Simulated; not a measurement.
# B_i (4-fold void) (+3) in a 54-atom cell of BP (F-43m), part 2 of 2

How does the lattice of BP (F-43m) respond to B_i (4-fold void) at charge +3, and which states lie at the filling edge? The model is a cell of 54 host atoms with 1 B put in.

Plane-wave PAW DFT, r2SCAN; relaxation and single points of a defect supercell at fixed charge in a uniform background.

So far: The structure; Relaxation, r2SCAN.

## (2) Relaxation, r2SCAN (continued)

Level of this step: plane-wave PAW DFT, r2SCAN; relaxation of all atoms of a defect supercell at fixed charge in a uniform background.

Step by step:

```tsv
step	energy less that of the first step (eV)	largest force component (eV/Å)
1	0.0000	2.8389
2	-1.5314	1.2090
3	-1.8939	0.0683
4	-1.8882	0.1530
5	-1.8988	0.0743
6	-1.9014	0.0898
7	-1.9166	0.2650
8	-1.9311	0.6721
9	-2.1005	0.3988
10	-2.1909	0.5774
11	-2.2350	0.1946
12	-2.2460	0.1212
13	-2.2443	0.1481
14	-2.2519	0.0180
```

Relaxation steps 4, 13 were tried and not accepted.

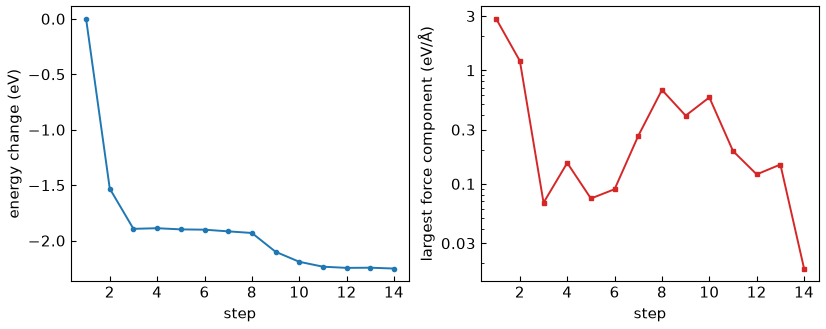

Energy and largest force along the relaxation.

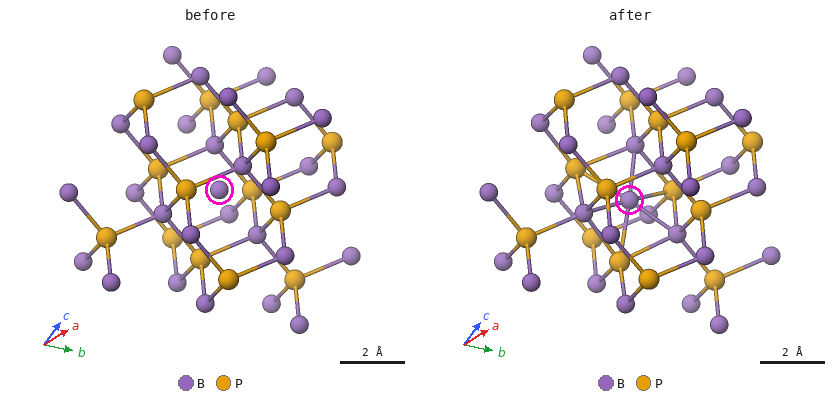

Before and after: the atoms that start within 5 Å of the centre. B55, which moves most, is ringed if it is among them.

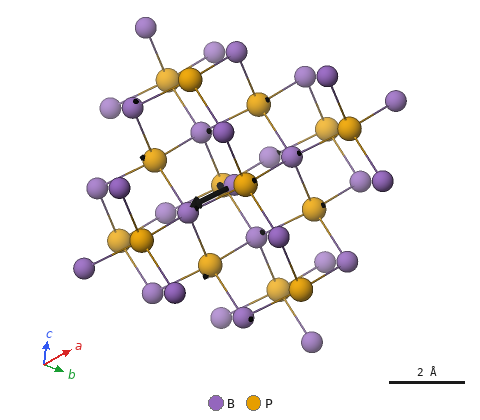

Displacements in the relaxation from the typed sites near the centre, exaggerated, the mean shift taken out; the longest in the cell stands for 0.82 Å.

The atoms that moved most (Å, from the sites as typed, ahead of the random displacement, the mean shift of all atoms taken out):

```tsv
atom	dx	dy	dz	length
B55	0.476	-0.477	-0.474	0.824
P24	0.100	-0.008	-0.010	0.101
P22	0.012	-0.097	-0.007	0.098
P36	0.013	-0.007	-0.094	0.096
B47	-0.046	0.041	0.023	0.066
B41	-0.026	0.042	0.043	0.065
B37	-0.045	0.023	0.041	0.065
P52	-0.036	0.037	0.037	0.063
```

The largest force component ends at 0.0180 eV/Å, within the tolerance of 0.02 eV/Å. The energy fell by 2.25 eV, counted from the randomly displaced start.

Neighbours of B55 at the end:

```tsv
atom	distance (Å)
B47	1.848
B37	1.852
B41	1.854
P22	2.000
P36	2.001
P24	2.004
B5	2.842
P52	2.873
P40	2.874
P54	2.876
```

## (3) Levels and charges at this geometry

This run also reports how far each state near the gap is spread, and the spin density at the nuclei.

Input file qp3_M2.point/input.yaml:

```yaml
crystal:
  checkpoint: "../qp3_M2.relax.run"
  host: checkpoint
total_charge: 3
basis:
  ecutwfc: 500
  xc_grid: 2
hamiltonian:
  xc: r2scan
kpoints:
  mp_grid: { grid: [2, 2, 2], shift: [0.5, 0.5, 0.5] }
magnetization:
  spin_polarized: true
  initial_magnetization: 2
  spin_locking: { lock_magnetization: hard }
scf:
  occupations: { method: fixed }
  max_iter: 100
output:
  forces: true
  eigenvalues: true
  charged_corrections:
    epsilon: 9.31
    static_epsilon: 9.42
    defect_position: [0.75, 0.083333, 0.75]
  eigenstates: { localisation: true }
  populations: true
  efg: {}
checkpoint:
  read: "../qp3_M2.relax.run"
  write: "../qp3_M2.point.run"
  compress: false
  write_wavefunctions: false
  write_every: 100000
```

Command:

```sh
$ dft run input.yaml --threads 4 --pin off --max-ram 7536MiB --backend cpu --events-out ev --progress --plain --runs-dir out
```

Numbers of over 12 decimals in the logs are rounded to 6 here.

The log of the run:

```text
[...]
crystal.checkpoint: the structure is that of <dir>, a `relax` run, at its step 14: its result, under r2scan at a charge of 3 e; 55 atoms read, 0 with a starting moment; crystal.structure_sha256 for this input is
[...]
Crystal: 55 atoms, lattice volume = 630.197 Å³
Basis set: ecut = 500 eV, 16049 PW (Γ), exchange–correlation on 144×144×144 points (8 copies of the dense FFT grid, shifted against one another)
Bands: 164, of which v1, the nominal top of the filled ones, is band 108 counted from 1 (107 counted from 0)
Symmetry: 1 space group operations
[...]
k-points: 4 of 8 (time reversal used)
[...]
Stability of the state it starts from, as read at its close in the collinear treatment: not read, because the mixer in use, unlike msr1, does not test its closes by its own steps (another_mixer); its run was given moments
Starting moments: Σ|m| = 2 μB on 55 of 55 sites; this step starts from the density that it was given
[...]
SCF iter   1: F=—  HF=-24929.756822 eV  |F-HF|=—  |Δ(HF+E_count)|=         —  Δρ=3.83e-7 (↑3.82e-7 ↓3.83e-7)  dr2=3.54e-9  dr2_τ=1.28e-11  dr2_m=4.85e-11  M=2.000 μB ∫|m|=2.108 μB  β_m=1.20  ethr=5.20e-12  ⟨swp⟩=4.0  Hψ=3065  notcnv=0
[...]
SCF iter   2: F=-24929.756822 eV  HF=-24929.756822 eV  |F-HF|=9.13e-10  |Δ(HF+E_count)|=  9.17e-10  Δρ=2.93e-7 (↑2.93e-7 ↓2.87e-7)  dr2=2.04e-9  dr2_τ=7.01e-12  dr2_m=9.47e-12  M=2.000 μB ∫|m|=2.108 μB  ethr=1.64e-12  ⟨swp⟩=2.5  Hψ=2158  notcnv=0
SCF 1 converged in 2 iterations: F = -24929.756822 eV  dr2 = 2.04e-9
[...]
this state was not tested for a lower state beside it, because the mixer in use, unlike msr1, does not test its closes by its own steps (another_mixer; see scf.mixing.algorithm and scf.lower_state_search)
SCF converged after 2 iterations
Magnetization: 2.0000 μB (109.0000 up, 107.0000 down)
Absolute magnetization: 2.1110 μB (∫|ρ↑−ρ↓|, with the PAW one-centre terms)
[...]
Per-site moments (μB) at R_I (Å): [(0.019629, 0.802838), (0.011118, 0.805332), (0.018535, 0.804427), [... 52 left out ...]
Free energy (F): -24929.756822 eV
[...]
Internal energy: -24929.756822 eV  (E = F + TS)
E sigma→0 (E₀):  -24929.756822 eV
Fermi energy:    9.181061 (↑ 9.261397, ↓ 9.100726) eV
[...]
--- Forces (eV/Å), atoms counted from 1 ---
  atom   1  B     -0.00328668    -0.00169577     0.00513627
  atom   2  P      0.00765460     0.00638019    -0.00383685
  [... 2 atoms left out ...]
  atom   5  B     -0.00547592    -0.00633697     0.00603695
  [... 16 atoms left out ...]
  atom  22  P      0.00742927     0.01073326    -0.00233352
  [... 13 atoms left out ...]
  atom  36  P     -0.00129513    -0.00426631    -0.00925850
  atom  37  B     -0.00129059     0.00092657     0.00205972
  [... 2 atoms left out ...]
  atom  40  P      0.00779530    -0.00156259    -0.00151658
  atom  41  B     -0.00212467    -0.00160210    -0.00212848
  [... 5 atoms left out ...]
  atom  47  B      0.00550598    -0.00486698     0.00135847
  [... 4 atoms left out ...]
  atom  52  P      0.00794648     0.00209587    -0.00436061
  [... 1 atom left out ...]
  atom  54  P      0.00399562     0.00251235    -0.00518251
  atom  55  B     -0.01250057     0.01799911     0.00592457
  max |Σ_I F_I| component: 9.47e-4 eV/Å
--- PAW observables at the nuclei: V_zz in 10²¹ V/m², potentials from the cell's mean, atoms counted from 1 ---
  [... 8 lines on atoms farther from the defect left out ...]
  atom   5  B  V_zz =    +0.130066   η = 0.8951   by run symmetry: allowed
            electrostatic potential = -326.038489 V   contact ρ = 484.779272 e/Å³   contact ρ_s (e/Å³): all electrons +0.138759, valence +0.143977
  [... 32 lines on atoms farther from the defect left out ...]
  atom  22  P  V_zz =    -6.173550   η = 0.3071   by run symmetry: allowed
[...]
atom  36  P  V_zz =    -6.135166   η = 0.3168   by run symmetry: allowed
[...]
atom  37  B  V_zz =    -0.697646   η = 0.2571   by run symmetry: allowed
[...]
atom  40  P  V_zz =    +2.001371   η = 0.6380   by run symmetry: allowed
[...]
atom  41  B  V_zz =    -0.730591   η = 0.2974   by run symmetry: allowed
[...]
atom  47  B  V_zz =    -0.699709   η = 0.2825   by run symmetry: allowed
[...]
atom  52  P  V_zz =    +1.978404   η = 0.0701   by run symmetry: allowed
[...]
atom  54  P  V_zz =    +1.997659   η = 0.6323   by run symmetry: allowed
[...]
atom  55  B  V_zz =    -1.298820   η = 0.0575   by run symmetry: allowed
[...]
--- Charged-cell corrections in eV (Makov–Payne, q = +3.000 e, ε = 9.310 of the electrons, 9.420 with the ions) ---
[...]
E_corr1          = +2.344744  (monopole, q²α_M/2εL)
  F Makov-Payne    = n/a  (the rows are of the electrons' constant alone; dft place-levels tells what screens the charge)
[...]
--- Band table (eV; the first three rows and the last of 8) ---
[...]
[... further k-points left out ...]
--- Löwdin populations: 55 sites ---
  site symbol       q [e]    m [muB]
     0      B      3.6517     0.0314
     1      P      4.1891     0.0178
  [... 2 atoms left out ...]
     4      B      3.6573     0.0383
  [... 16 atoms left out ...]
    21      P      4.0609     0.0116
  [... 13 atoms left out ...]
    35      P      4.0619     0.0114
    36      B      3.5290     0.0179
  [... 2 atoms left out ...]
    39      P      4.1851     0.0479
    40      B      3.5291     0.0142
  [... 5 atoms left out ...]
    46      B      3.5277     0.0179
  [... 4 atoms left out ...]
    51      P      4.1865     0.0456
  [... 1 atom left out ...]
    53      P      4.1851     0.0474
    54      B      3.1449     0.6344
  spilling = 0.008702 (of n_electrons = 216.000000)
```

It took 46 s on 4 threads of Arm Neoverse V2, shared host; peak memory 3 GiB.

States next to the filling edge at the first k-point, on the run's own zero (eigenstates.tsv). The participation number counts the atoms that a state is spread over, of 55; bands count from 0.

```tsv
spin	band	energy (eV)	occupation	participation	largest share on	share
down	101	7.866	1.00	45.9	B35	0.03
down	102	7.916	1.00	47.7	P52	0.03
down	103	8.164	1.00	53.1	P44	0.03
down	104	8.239	1.00	50.7	B27	0.03
down	105	8.317	1.00	51.8	B33	0.03
down	106	9.101	1.00	52.4	B15	0.03
down	107	9.230	0.00	51.9	B15	0.03
down	108	9.883	0.00	10.3	B55	0.29
down	109	10.361	0.00	18.2	B55	0.16
down	110	10.919	0.00	32.4	P22	0.07
down	111	10.966	0.00	38.6	P24	0.08
up	103	8.055	1.00	49.9	B55	0.05
up	104	8.151	1.00	50.9	B15	0.03
up	105	8.289	1.00	52.3	B33	0.03
up	106	8.553	1.00	11.7	B55	0.27
up	107	9.118	1.00	52.0	B55	0.03
up	108	9.134	1.00	52.3	B27	0.03
up	109	9.955	0.00	16.3	B55	0.17
up	110	10.863	0.00	30.5	P22	0.08
up	111	10.915	0.00	37.8	P24	0.09
up	112	11.343	0.00	50.4	P28	0.03
up	113	11.449	0.00	47.7	P22	0.03
```

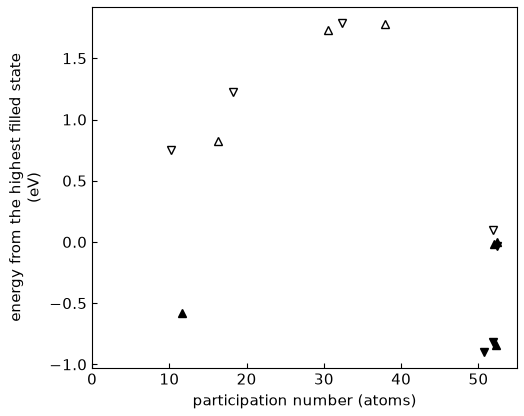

States next to the filling edge at the first k-point: energy against spread. Filled marks are occupied, open marks empty; triangles up and down are the spins.

Under r2SCAN at the first k-point of a 2×2×2 shifted mesh, the highest filled state is spin up, spread over 52 of 55 atoms, and the lowest empty one, 0.10 eV above it, is spin down, spread over 52 of 55 atoms.

Löwdin populations of the atoms near the centre, and their excess over far atoms of the same element, which can also hold differences between inequivalent host sites (the log counts sites from 0):

```tsv
atom	distance from the centre (Å)	electrons	excess
B55	0.83	3.145	-0.505
B47	1.93	3.528	-0.122
B37	1.93	3.529	-0.121
B41	1.93	3.529	-0.121
B5	2.02	3.657	0.007
P52	2.30	4.187	-0.005
P40	2.31	4.185	-0.006
P54	2.31	4.185	-0.006
```

The largest moments in the atoms' spheres: B55 0.28, P40 0.03, P54 0.03, P52 0.02, B29 0.02, B19 0.02 μB.

Isotropic hyperfine couplings from the contact spin densities (Fermi contact term with core polarisation, no dipolar part), the largest:

```tsv
atom	isotope	distance from the centre (Å)	contact spin density (e/Å³)	A (MHz)
B55	11B	0.83	0.694	73.7
P40	31P	2.31	0.429	57.6
P54	31P	2.31	0.425	57.0
P52	31P	2.30	0.423	56.8
P6	31P	3.93	0.366	49.1
P28	31P	3.93	0.124	16.7
P32	31P	3.93	0.122	16.4
P34	31P	3.93	0.115	15.4
B5	11B	2.02	0.139	14.7
P38	31P	3.94	0.0971	13.0
```

From the caveats of place-levels on the r2SCAN run of this state at a 2×2×2 shifted mesh, each cut to its opening words:

- charge +3 (2 μB): it parts from the run at its places by a charge that spreads by about 2 Å along one vector (1.4 Å or more is wide), by its potential at epsilon 9.31, taken for [...]
- charge +3 (2 μB): the far atoms show a dipole or second moment of the defect's charge, for which the correction takes or leaves out 0.238 eV: further moments aren't read, and [...]
- charge +3 (2 μB): its moments are held at its close (magnetization.spin_locking), by a field of 0.177 eV a Bohr magneton, and its energy and levels are of the state that this [...]
- charge +3 (2 μB): filled levels lie above empty ones at the fixed electron count
- charge +3 (2 μB): flagged: stability check not made

## (4) Results

```json
{"charge": "+3", "total moment": "2.00 μB, locked in the input", "energy over the lowest state of this charge, uncorrected": "0.25 eV", "energy gained in the first finished relaxation of this state as set up": "2.25 eV, from the start as set up", "largest displacement from the places given at the start": "0.82 Å", "neighbours of B55": "B 1.85, B 1.85, B 1.85, P 2.00, P 2.00, P 2.00 Å", "highest filled state at the first k-point": "spin up, spread over 52 of 55 atoms", "lowest empty state at the first k-point": "0.10 eV above it, spin down, spread over 52 of 55 atoms"}
```

What this shows: At charge +3 the cell relaxes by 2.25 eV from its start (a figure that depends in part on that start) in its first finished relaxation; after the last one (r2SCAN) atoms stand up to 0.82 Å from the places given at the start; at the first k-point the highest filled state is spread over 52 of 55 atoms and the lowest empty one lies 0.10 eV above it. place-levels (r2SCAN) holds charge +3 at 0 μB (lowest) and 2 μB (0.26 eV over the lowest), and puts (+3/+2) at 0.00 eV (with band filling) above the valence top, with a gap of 1.41 eV. Another run of this charge, with another spin or start, lies 0.25 eV lower under r2SCAN at a 2×2×2 shifted mesh, so this is not the ground state. The energy fell by 2.252 eV from the randomly displaced start; against the sites as typed, B55 ends farthest off, by 0.82 Å, once the mean shift is taken out. B55 ends 0.83 Å from where it was put, so the defect's name tells the start alone. Under r2SCAN the spin or a carrier reads as spread out; as far as it is, those hyperfine couplings shrink as the cell grows and aren't those of a centre alone. What this leaves open: r2SCAN makes the gap too small and tends to spread out bound carriers.

[Logs are printed without paths, hosts, clocks, repeated set-up lines and the standing remarks that a program may print on its own settings, such as how far it seeks lower states.]

[Hosts, paths, dates, database ids (printed as entryN), source tags and the programs' standing remarks are cut or masked in the printed files.]

[A defect's name tells the site on which it was built; relaxed atoms can leave that site.]

[For some hosts the program warned that the k-mesh of the response run may be too coarse for force constants and the static dielectric constant; such warnings are not shown here.]
